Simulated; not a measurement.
# From LDA to G0W0: ZrTiO4 (P2_12_12), part 2 of 2

How far does one-shot GW move the LDA gap of ZrTiO4 (P2_12_12)?

LDA, then G0W0 on it, plane waves, PAW. Known limits of the many-body steps: finite bands, screening cutoff and k mesh; no spin-orbit coupling in G0W0.

So far. Step 2 (Bands along the symmetry lines): Over mesh and path the gap is 2.674 eV, direct, at k = Γ. The pressure in this cell is -8 GPa; the cell is kept.

In doubt: masses and optical values from hybrid runs of this build are listed as unsure (in some of the runs), which bears on the screening that GW takes from such a start.

## Step 3: The quasiparticle correction

G0W0 replaces the xc potential by a self-energy built once from the orbitals of the start. Levels are corrected in the window of bands that the input names, at points of the mesh.

This step: G0W0 on LDA, plane waves, PAW; PAW set soft_1.

The input, input.yaml:

```yaml
crystal:
  lattice:
    - [4.74274337, 0.0, 0.0]
    - [0.0, 5.10380047, 0.0]
    - [0.0, 0.0, 5.65073233]
  atoms:
    - { symbol: Zr, position: [0.0, 0.5, 0.42203222] }
    - { symbol: Zr, position: [0.5, 0.0, 0.57796778] }
    - { symbol: Ti, position: [0.0, 0.0, 0.07107427] }
    - { symbol: Ti, position: [0.5, 0.5, 0.92892573] }
    - { symbol: O, position: [0.73671485, 0.17688986, 0.87517424] }
    - { symbol: O, position: [0.76328515, 0.67688986, 0.12482576] }
    - { symbol: O, position: [0.23671485, 0.32311014, 0.12482576] }
    - { symbol: O, position: [0.26328515, 0.82311014, 0.87517424] }
    - { symbol: O, position: [0.28320287, 0.33981253, 0.64871139] }
    - { symbol: O, position: [0.21679713, 0.83981253, 0.35128861] }
    - { symbol: O, position: [0.78320287, 0.16018747, 0.35128861] }
    - { symbol: O, position: [0.71679713, 0.66018747, 0.64871139] }
kpoints:
  mp_grid: { grid: [4, 4, 4] }
hamiltonian:
  xc: lda
  pseudopotentials: { kind: paw, paw: { folder: soft_1 }, xc_functional: pbe }
scf:
  occupations: { method: fixed }
gw:
  n_empty_bands: 750
  ecut_chi: 180.0
  qp_bands: [v4, c4]
  qp_kpoints: band_edges
  screening: { model: contour_deformation }
```

Launch:

```
dft run input.yaml --threads 3 --pin off --max-ram 92160MiB --backend cuda --events-out ev --progress --plain --runs-dir out --devices 1 --max-vram 13GiB
```

Numbers of over 12 decimals in the logs are rounded to 6 here.

What it wrote:

```text
GPUs: using 1 of 1 available (devices: 1).
[...]
GPU FFT provider: cuFFT
GPU libraries: cuBLAS 13.8.2, cuFFT 12.4.0, cuSOLVER 12.3.4
Crystal: 12 atoms, lattice volume = 136.782 Å³
Basis set: ecut = 420 eV, 2673 PW (Γ)
Bands: 60, of which v1, the nominal top of the filled ones, is band 48 counted from 1 (47 counted from 0)
Symmetry: 4 space group operations
[...]
k-points: 27 of 64 (time reversal used)
[...]
GPU buffer pool allocated for 46080 grid points (all kernels)
[...]
SCF iter   1: F=—  HF=-17517.800698 eV  |F-HF|=—  |Δ(HF+E_count)|=         —  Δρ=5.66e-2  dr2=4.52e0  ethr=3.10e-3  ⟨swp⟩=4.0  Hψ=4837  notcnv=0  defer=117
[...]
SCF iter  10: F=-17516.904554 eV  HF=-17516.904554 eV  |F-HF|=1.36e-9  |Δ(HF+E_count)|=   4.72e-9  Δρ=1.77e-6  dr2=3.29e-9  ethr=1.04e-10  ⟨swp⟩=9.9  Hψ=5245  notcnv=0
SCF 1 converged in 10 iterations: F = -17516.904554 eV  dr2 = 3.29e-9
[...]
NSCF: frozen V_eff on 27 k-points, pencils in batches of 32, up to order 240
the band table was solved once the SCF had ended and its energy, with any forces and stress, was formed, with the checks that follow a solve (5928 applications of the Hamiltonian). They found nothing against the state; the energy, forces and stress were not computed again (output.eigenvalues in the input reference)
[...]
NSCF: frozen V_eff on 27 k-points
G₀W₀ screening: q 1/27
[... further progress lines ...]
SCF converged after 10 iterations
Free energy (F): -17516.904554 eV
[...]
Internal energy: -17516.904554 eV  (E = F + TS)
E sigma→0 (E₀):  -17516.904554 eV
Fermi energy:    8.625369 eV
[...]
--- Band table (eV; the first three rows and the last of 27) ---
  k-point 0: bands = [... 44 lower, 8.1685, 8.3061, 8.5738, 8.6254, 11.2992, 11.6146, 11.6784, 12.1844, ... 8 higher]
  k-point 1: bands = [... 44 lower, 7.9477, 8.1289, 8.5455, 8.5693, 11.3331, 11.6961, 11.7923, 12.2293, ... 8 higher]
  k-point 2: bands = [... 44 lower, 7.7154, 7.7757, 8.4794, 8.5725, 11.3752, 11.8185, 11.9629, 12.1297, ... 8 higher]
  k-point 26: bands = [... 44 lower, 7.8840, 7.8840, 7.9130, 7.9130, 11.7871, 11.7871, 11.8280, 11.8280, ... 8 higher]
--- G₀W₀: contour deformation, 7 samples at zero and on the imaginary axis and 1 off it, 64 q-points, 750 empty bands' worth ---
  eigenvalues of the whole cell's RPA ε∞ on this k-mesh (on a slab, of 1 + 4πα/V) = 5.6776, 6.3172, 6.4526; static W/v taken at q = 0 is 0.161673
  gw.qp_kpoints: band_edges: 27 of 27 stored k-points solved, in 1 pass; an edge of the gap read off the rows below is read off those points alone
    ik  band        ε_KS         Σx   Σc(E_QP)       V_xc       Z   E_QP_lin       E_QP  E_QP is
     0    45      8.1685   -25.7043     4.1184   -21.2348  0.7274     7.8153     7.8174  root
     0    46      8.3061   -25.5390     4.4434   -20.6769  0.7232     7.8842     7.8875  root
     0    47      8.5738   -25.7151     4.5168   -20.7618  0.7269     8.1339     8.1373  root
     0    48      8.6254   -25.5599     4.3050   -20.9341  0.7169     8.3027     8.3046  root
     0    49     11.2992   -13.4207    -7.3838   -22.2361  0.7155    12.7798    12.7308  root
     0    50     11.6146   -13.7522    -7.3091   -22.4488  0.7093    13.0533    13.0022  root
     0    51     11.6784   -13.6582    -6.8968   -21.9220  0.7204    13.0889    13.0454  root
     0    52     12.1844   -14.4622    -7.4103   -23.2302  0.6946    13.6004    13.5421  root
     1    45      7.9477   -25.6664     4.2205   -21.0568  0.7285     7.5559     7.5586  root
     1    46      8.1289   -25.2950     4.3622   -20.5235  0.7230     7.7164     7.7196  root
     1    47      8.5455   -25.6306     4.4595   -20.7486  0.7248     8.1198     8.1230  root
     1    48      8.5693   -25.6092     4.3980   -20.8662  0.7169     8.2221     8.2243  root
     1    49     11.3331   -13.4722    -7.3704   -22.2685  0.7148    12.8081    12.7590  root
     1    50     11.6961   -14.0007    -7.2797   -22.6571  0.7065    13.1244    13.0728  root
     1    51     11.7923   -13.9411    -6.9420   -22.2546  0.7166    13.2091    13.1638  root
     1    52     12.2293   -14.5640    -7.3762   -23.2867  0.6928    13.6343    13.5758  root
     2    45      7.7154   -26.1568     4.5855   -21.1005  0.7272     7.2403     7.2446  root
     2    46      7.7757   -25.2382     4.4273   -20.4583  0.7135     7.4205     7.4232  root
     2    47      8.4794   -25.4949     4.4289   -20.7173  0.7152     8.1283     8.1307  root
     2    48      8.5725   -25.7144     4.4074   -20.8959  0.7251     8.1584     8.1614  root
     2    49     11.3752   -13.5383    -7.3755   -22.3359  0.7135    12.8467    12.7973  root
     2    50     11.8185   -14.3833    -7.2686   -23.0141  0.7013    13.2339    13.1807  root
     2    51     11.9629   -14.3789    -6.9585   -22.6957  0.7107    13.3678    13.3212  root
     2    52     12.1297   -13.5802    -7.1363   -22.0763  0.7112    13.5386    13.4895  root
     3    45      8.0267   -25.3397     4.1125   -20.8755  0.7242     7.6727     7.6750  root
     3    46      8.4389   -25.4167     4.4625   -20.5740  0.7185     8.0561     8.0588  root
     3    47      8.4811   -25.7582     4.4311   -20.9306  0.7234     8.0817     8.0846  root
     3    48      8.5003   -25.5296     4.2859   -20.8834  0.7225     8.1376     8.1399  root
     3    49     11.3840   -13.6678    -7.2275   -22.2964  0.7144    12.8325    12.7851  root
     3    50     11.5297   -13.5348    -7.2905   -22.2144  0.7115    12.9682    12.9188  root
     3    51     11.9054   -13.8759    -6.9302   -22.1552  0.7149    13.2996    13.2545  root
     3    52     12.1614   -14.2934    -7.2516   -22.9138  0.7022    13.5844    13.5300  root
     4    45      8.0403   -25.4472     4.4636   -20.5746  0.7201     7.6280     7.6313  root
     4    46      8.1688   -25.3896     4.4003   -20.6128  0.7180     7.7895     7.7923  root
     4    47      8.4273   -25.4939     4.3767   -20.7280  0.7226     8.0353     8.0380  root
     4    48      8.5227   -25.7173     4.4537   -20.8798  0.7211     8.1361     8.1388  root
     4    49     11.3878   -13.6622    -7.2202   -22.2844  0.7147    12.8372    12.7898  root
     4    50     11.6004   -13.7706    -7.2858   -22.4392  0.7087    13.0334    12.9832  root
     4    51     11.9422   -13.9443    -6.8938   -22.1869  0.7155    13.3360    13.2909  root
     4    52     12.2315   -14.4242    -7.3025   -23.0872  0.6980    13.6477    13.5920  root
[...]
25    49     11.7972   -13.6977    -7.4394   -22.5225  0.7060    13.2370    13.1827  root
    25    50     11.7972   -13.6977    -7.4394   -22.5225  0.7060    13.2370    13.1827  root
    25    51     11.8654   -13.7682    -7.1442   -22.2851  0.7123    13.2860    13.2380  root
    25    52     11.8654   -13.7682    -7.1442   -22.2851  0.7123    13.2860    13.2380  root
    26    45      7.8840   -25.3810     4.4002   -20.5806  0.7188     7.4806     7.4839  root
    26    46      7.8840   -25.3810     4.4002   -20.5806  0.7188     7.4806     7.4839  root
    26    47      7.9130   -25.1034     4.5007   -20.2091  0.7146     7.5162     7.5195  root
    26    48      7.9130   -25.1034     4.5007   -20.2091  0.7146     7.5162     7.5195  root
    26    49     11.7871   -13.7504    -7.4004   -22.5321  0.7062    13.2220    13.1684  root
    26    50     11.7871   -13.7504    -7.4004   -22.5321  0.7062    13.2220    13.1684  root
    26    51     11.8280   -13.7145    -7.1360   -22.2189  0.7124    13.2448    13.1964  root
    26    52     11.8280   -13.7145    -7.1360   -22.2189  0.7124    13.2448    13.1964  root
```

It took 2.8 min on 1 × NVIDIA H100 80GB HBM3 (shared by 6 runs) with 3 threads of AMD EPYC 7R13 (Zen 3), shared host; peak memory 4.5 GiB.

Numbers from this step:

```yaml
bands_summed: 798
rpa_eps_infinity_on_this_mesh_eigenvalues: 5.678, 6.317, 6.453
plane_waves_in_the_screening_matrix: 761
q_points_in_the_mesh: 64
g0w0_gap_over_the_corrected_points: 4.426 eV
k_of_the_valence_top: 0, 0, 0
k_of_the_conduction_bottom: 0, 0, 0
starting_gap_on_the_mesh: 2.674 eV
z_at_the_valence_top: 0.7169
z_at_the_conduction_bottom: 0.7155
least_direct_g0w0_gap_over_the_corrected_points: 4.426 eV
```

Over all 27 irreducible mesh points the G0W0 gap is 4.426 eV, direct, at k = Γ. The LDA gap of this run on the mesh is 2.674 eV. The two states that bound the G0W0 gap lie that far apart at the start, so the correction of the gap is 4.426 − 2.674 = +1.752 eV. The start of this run differs from the step before in mesh (6×4×4 and 4×4×4).

Labels follow the order of the start: v1 is the top filled band, c1 the lowest empty one; levels that stay degenerate share a row, the window can cut a multiplet, doubted levels are not marked in this list, bands outside the window were not corrected, and the list may be a part of the corrected levels. The levels before and after the correction (eV, zero at the valence-band top of each column):

```csv
,conduction bottom,valence top
Kohn-Sham,2.67,0.00
G0W0,4.43,0.00
```

```csv
,level,occupation,energy (eV)
Kohn-Sham,Γ v4,2,-0.457
Kohn-Sham,Γ v3,2,-0.319
Kohn-Sham,Γ v2,2,-0.052
Kohn-Sham,Γ v1,2,0.000
Kohn-Sham,Γ c1,0,2.674
Kohn-Sham,Γ c2,0,2.989
Kohn-Sham,Γ c3,0,3.053
Kohn-Sham,Γ c4,0,3.559
G0W0,Γ v4,2,-0.487
G0W0,Γ v3,2,-0.417
G0W0,Γ v2,2,-0.167
G0W0,Γ v1,2,0.000
G0W0,Γ c1,0,4.426
G0W0,Γ c2,0,4.698
G0W0,Γ c3,0,4.741
G0W0,Γ c4,0,5.237
```

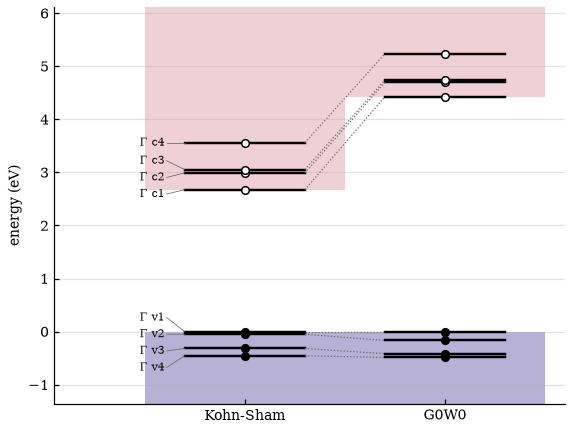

Levels before and after the correction. Shaded: valence and conduction bands. Filled marks are occupied levels, open marks empty ones.

The parts of the quasiparticle energy for the two states that bound the G0W0 gap, in eV on the run's own scale (QP = start + Σx + Σc − Vxc, with Σc at the quasiparticle energy):

```csv
edge,k,band,start,Σx,Σc,Vxc,Z,QP
valence top,Γ,48,8.625,−25.560,4.305,−20.934,0.717,8.305
conduction bottom,Γ,49,11.299,−13.421,−7.384,−22.236,0.716,12.731
```

## Step 4: Spin-orbit coupling

This run has two-component orbitals with spin-orbit coupling.

This step: DFT, LDA with spin-orbit coupling, plane waves, PAW; PAW set soft_1.

input.yaml: that of step 3 with these lines changed.

```diff
@@ -19,13 +19,26 @@
 kpoints:
-  mp_grid: { grid: [4, 4, 4] }
+  mp_grid: { grid: [6, 4, 4] }
+  band_path:
+    path:
+      - [0.0, 0.0, 0.0]
+      - [0.5, 0.0, 0.0]
+      - [0.5, 0.5, 0.0]
+      - [0.0, 0.5, 0.0]
+      - [0.0, 0.0, 0.5]
+      - [0.5, 0.0, 0.5]
+      - [0.5, 0.5, 0.5]
+      - [0.0, 0.5, 0.5]
+    npoints: 1
 hamiltonian:
   xc: lda
-  pseudopotentials: { kind: paw, paw: { folder: soft_1 }, xc_functional: pbe }
+  pseudopotentials: { kind: paw_fr, paw: { folder: soft_1 }, xc_functional: pbe }
 scf:
   occupations: { method: fixed }
-gw:
-  n_empty_bands: 750
-  ecut_chi: 180.0
-  qp_bands: [v4, c4]
-  qp_kpoints: band_edges
-  screening: { model: contour_deformation }
+  n_extra_bands: 16
+magnetization:
+  noncollinear: true
+  spin_orbit: true
+output:
+  eigenvalues: true
+  forces: true
+  stress: true
```

What it wrote:

```text
[...]
GPUs: using 1 of 1 available (devices: 1).
[...]
non-collinear run that drives no moment, with spin-orbit: no starting moment large enough to seed its density (crystal.atoms[].spin), no starting occupations that ask for one, no magnetisation constraint and no magnetic field, so the semilocal B_xc is pinned to zero
[...]
GPU FFT provider: cuFFT
GPU libraries: cuBLAS 13.8.2, cuFFT 12.4.0, cuSOLVER 12.3.4
Crystal: 12 atoms, lattice volume = 136.782 Å³
Basis set: ecut = 420 eV, 2673 PW (Γ)
Bands: 112, of which v1, the nominal top of the filled ones, is band 96 counted from 1 (95 counted from 0)
Symmetry: 4 space group operations + 4 with time reversal
[...]
k-points: 36 of 96 (time reversal used)
Projection manifold: j_resolved (fully-relativistic pseudo-atomic orbitals)
[...]
GPU buffer pool allocated for 46080 grid points (all kernels)
[...]
SCF iter   1: F=—  HF=-17519.587281 eV  |F-HF|=—  |Δ(HF+E_count)|=         —  Δρ=5.66e-2  dr2=4.52e0  dr2_m=0.00e0 (ungated)  ethr=3.10e-3  |M|=0.00e0 ∫|m|=0.00e0 μB  |m|>n=0.0e0 m-floor=0.0e0 τ_xc=0.0e0  β_m=0.30  ⟨swp⟩=3.1  Hψ=15656  notcnv=0  defer=364
[...]
spin=Noncollinear: Resta preconditioning applied to the charge; magnetization (m_x, m_y, m_z) channels mix plain (no charge-response kernel on spin).
[...]
site 10: m = (+0.0000, +0.0000, +0.0000) μB, |m| = 0.0000 μB  (R = 0.84 Å)
  site 11: m = (+0.0000, +0.0000, +0.0000) μB, |m| = 0.0000 μB  (R = 0.84 Å)
Free energy (F): -17518.693777 eV
[...]
Internal energy: -17518.693777 eV  (E = F + TS)
E sigma→0 (E₀):  -17518.693777 eV
Fermi energy:    8.625578 eV
[...]
--- Forces (eV/Å), atoms counted from 1 ---
  atom   1  Zr     0.00000000     0.00000000    -0.06287334
  atom   2  Zr     0.00000000    -0.00000000     0.06287334
  atom   3  Ti     0.00000000    -0.00000000    -0.04706585
  atom   4  Ti     0.00000000     0.00000000     0.04706585
  atom   5  O     -0.00390155    -0.03388658     0.13109361
  atom   6  O      0.00390155    -0.03388658    -0.13109361
  atom   7  O     -0.00390155     0.03388658    -0.13109361
  atom   8  O      0.00390155     0.03388658     0.13109361
  atom   9  O      0.06864834    -0.01643108    -0.04428113
  atom  10  O     -0.06864834    -0.01643108     0.04428113
  atom  11  O      0.06864834     0.01643108     0.04428113
  atom  12  O     -0.06864834     0.01643108    -0.04428113
  max |Σ_I F_I| component: 1.73e-17 eV/Å
--- Stress (GPa, compression-positive) ---
       -8.247118       0.000000       0.000000
        0.000000      -8.765944      -0.000000
        0.000000      -0.000000      -8.006816
  P = ⅓ Tr σ = -8.3400 GPa (-83.400 kbar)
--- Band table (eV; the first three rows and the last of 36) ---
  k-point 0: bands = [... 92 lower, 8.5740, 8.5740, 8.6256, 8.6256, 11.2993, 11.2993, 11.6136, 11.6136, ... 12 higher]
  k-point 1: bands = [... 92 lower, 8.5434, 8.5479, 8.5678, 8.5711, 11.3323, 11.3341, 11.6922, 11.6985, ... 12 higher]
  k-point 2: bands = [... 92 lower, 8.4795, 8.4795, 8.5726, 8.5726, 11.3753, 11.3753, 11.8180, 11.8180, ... 12 higher]
  k-point 35: bands = [... 92 lower, 7.9150, 7.9150, 7.9150, 7.9150, 11.7837, 11.7837, 11.7837, 11.7837, ... 12 higher]
[key lines of the parts left out:]
SCF converged after 9 iterations
Magnetization: |M| = 0.0000 μB,  M = (+0.0000, +0.0000, +0.0000) μB
```

Wall time 9 s (1 × NVIDIA H100 80GB HBM3 (shared by 6 runs) with 3 threads); peak memory 1.1 GiB; 12 s of CPU time.

This step gave:

| Property | Result |
| --- | --- |
| pressure | -8.340 GPa |
| gap | 2.674 eV |
| valence top at | Γ |
| conduction bottom at | Γ |
| least direct gap | 2.674 eV |

Over mesh and listed points the gap is 2.674 eV, direct, at k = Γ. The pressure in this cell is -8 GPa; the cell is kept. LDA+SOC against LDA: 2.674 − 2.674 = +0.000 eV, with the same mesh, set of files (read in its fully relativistic form for the spin-orbit run) and cutoff, and both edges at the same k points. The spin-orbit run sees mesh and listed points alone, so its gap is an upper bound: the coupling can move an edge off these points, the more so as this crystal has no centre of inversion, and the change over the zone, its sign included where it is small, is not known.

## Step 5: Side by side

Each gap is the least one over the points named; times are wall times on shared hosts, not benchmarks. A G0W0 time includes the run's own self-consistent start. Runs with listed points see these and the mesh alone, so an edge that moves elsewhere is missed. Rows marked * are further runs, not shown as steps, whose inputs differ from the G0W0 step on the same start in the columns given; solver thresholds can differ too. Rows marked ? have an edge level that the program doubts.

```csv
level,mesh,"files, cutoff","bands summed, screening",points,gap (eV),valence top,conduction bottom,least direct gap (eV),time
LDA,6×4×4,"soft_1 PAW, 420 eV",-,mesh and path,2.674,Γ,Γ,2.674,15 s
LDA+SOC,6×4×4,"soft_1 PAW, 420 eV",-,mesh and listed points,2.674,Γ,Γ,2.674,9 s
G0W0@LDA*?,4×4×4,"soft_1 PAW, 420 eV","171, 54 eV",all 27 irreducible mesh points,4.614,Γ,Γ,4.614,30 s
G0W0@LDA*,4×4×4,"soft_1 PAW, 420 eV","396, 108 eV",all 27 irreducible mesh points,4.408,Γ,Γ,4.408,52 s
G0W0@LDA,4×4×4,"soft_1 PAW, 420 eV","798, 180 eV",all 27 irreducible mesh points,4.426,Γ,Γ,4.426,2.8 min
G0W0@LDA*,2×2×2,"soft_1 PAW, 420 eV","396, 108 eV",all 8 irreducible mesh points,4.410,Γ,Γ,4.410,15 s
G0W0@LDA*,4×4×4,"soft_1 PAW, 420 eV","396, 108 eV, plasmon pole",all 27 irreducible mesh points,4.497,Γ,Γ,4.497,3.2 min
```

## Step 6: Summary of results

| Property | Result |
| --- | --- |
| LDA gap over mesh and path | 2.674 eV, direct, at k = Γ |
| G0W0@LDA gap over all 27 irreducible mesh points | 4.426 eV, direct, at k = Γ |
| LDA+SOC gap over mesh and listed points | 2.674 eV |
| GW settings | 4×4×4 mesh, 750 empty bands, screening to 180 eV, PAW set soft_1 files |
| known limits | finite bands, screening cutoff and k mesh; no spin-orbit coupling in G0W0 |

In words: Over all 27 irreducible mesh points the G0W0 gap is 4.426 eV, direct, at k = Γ. The LDA gap of this run on the mesh is 2.674 eV. The two states that bound the G0W0 gap lie that far apart at the start, so the correction of the gap is 4.426 − 2.674 = +1.752 eV. The valence state moves by 8.305 − 8.625 = −0.320 eV and the conduction state by 12.731 − 11.299 = +1.432 eV, on the run's own scale; how far single levels stand from their limit in bands is not shown. Both edges that LDA shows over mesh and path lie at k points where levels were corrected. Levels at other points were not corrected, so a lower G0W0 gap elsewhere in the zone is not ruled out. From 171 bands and 54 eV to 798 bands and 180 eV the gap moves by 4.426 − 4.614 = −0.188 eV (rung by rung 4.614, 4.408, 4.426 eV); bands and screening cutoff rise together, so their parts are not told apart. An edge row is in doubt in the run with 171 bands, so no limit is drawn and it is not known. With the 2×2×2 mesh in place of the 4×4×4 mesh and all else as in the G0W0@LDA row with 396 bands, the gap differs by 4.410 − 4.408 = +0.002 eV, and that of the start by 2.662 − 2.674 = −0.012 eV. With the plasmon pole model in place of the contour deformation model and all else as in the G0W0@LDA row with 396 bands, the gap differs by 4.497 − 4.408 = +0.089 eV. G0W0 on other starts in this series, not shown as steps and not all at these settings: 4.715 eV on HSE06 (4×4×4, soft_1 PAW, 396 bands, 108 eV) and 5.000 eV on PBE0 (4×4×4, soft_1 PAW, 396 bands, 108 eV). LDA+SOC against LDA: 2.674 − 2.674 = +0.000 eV, with the same mesh, set of files (read in its fully relativistic form for the spin-orbit run) and cutoff, and both edges at the same k points. The spin-orbit run sees mesh and listed points alone, so its gap is an upper bound: the coupling can move an edge off these points, the more so as this crystal has no centre of inversion, and the change over the zone, its sign included where it is small, is not known. What spin-orbit coupling does to the G0W0 levels was not computed, so no sum with the G0W0 gap is formed. The G0W0 runs are scalar-relativistic. G0W0@LDA runs of this series with other atomic data on the same mesh, not shown as steps, give 4.414 eV (hard PAW, 930 eV, 396 bands, screening to 108 eV; the table's row with the same empty bands and screening cutoff has 4.408 eV); where bands and cutoffs differ too, the part of the files is not isolated.

[Paths, hosts, dates, memory and timing lines, banners, echoed tables and standing remarks are left out of the program output.]

[Logs are printed without paths, hosts, clocks, repeated set-up lines and the standing remarks that a program may print on its own settings, such as how far it seeks lower states.]

[Runs of the session that timed out or met a known fault of the program may be left out.]

[Cells called generated may have been cut or substituted from an entry of the Crystallography Open Database or the Materials Project.]

[Hosts, paths, dates, database ids (printed as entryN), source tags and the programs' standing remarks are cut or masked in the printed files.]

[Where an RPA ε∞ is given, it is that of the G0W0 mesh and is not shown converged in it. Names of k-points follow the symmetry that the program found, which can be lower than the space group named. Band edges on a path are those of the sampled points; other points can move an edge, and change direct to indirect where valleys lie close.]

[Hybrid gaps are those of their k-mesh and are not shown converged in it.]
